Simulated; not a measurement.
# Neighbours in NH₄I, shell by shell

NH₄I (space group P4/nmm, No. 129), a = 6.070 Å and c = 4.416 Å. This is the relaxed structure, by PBEsol.

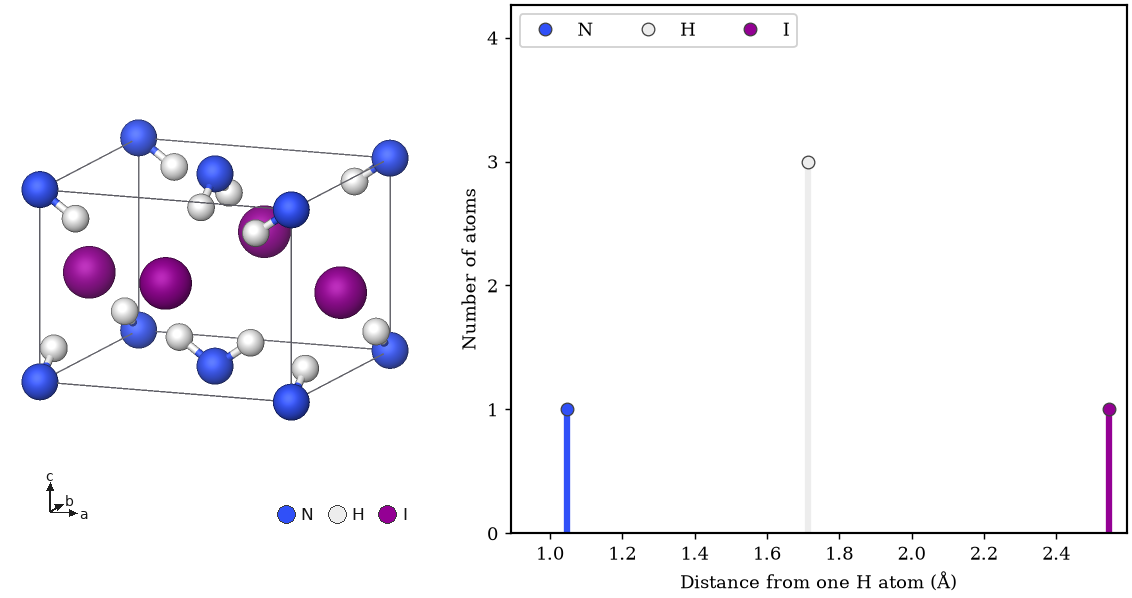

Counting outward from one H, the atoms come in shells: 1 N at 1.05 Å, 3 H at 1.71 Å and 1 I at 2.55 Å. A pair distribution function has its peaks at these distances, each broadened by the atoms' motion. The nearest other H atoms lie 1.71 Å away, 1.63 times as far as the first shell.

| distance (Å) | element | atoms |
| --- | --- | --- |
| 1.049 | N | 1 |
| 1.712 | H | 3 |
| 2.546 | I | 1 |

Run time: 32 s on 4 threads of Intel Xeon at 2.50GHz (Skylake/Cascade Lake), shared host (cell relaxation, PBEsol, H4IN, 12 atoms, k-mesh 4×4×6, cutoff 420 eV).
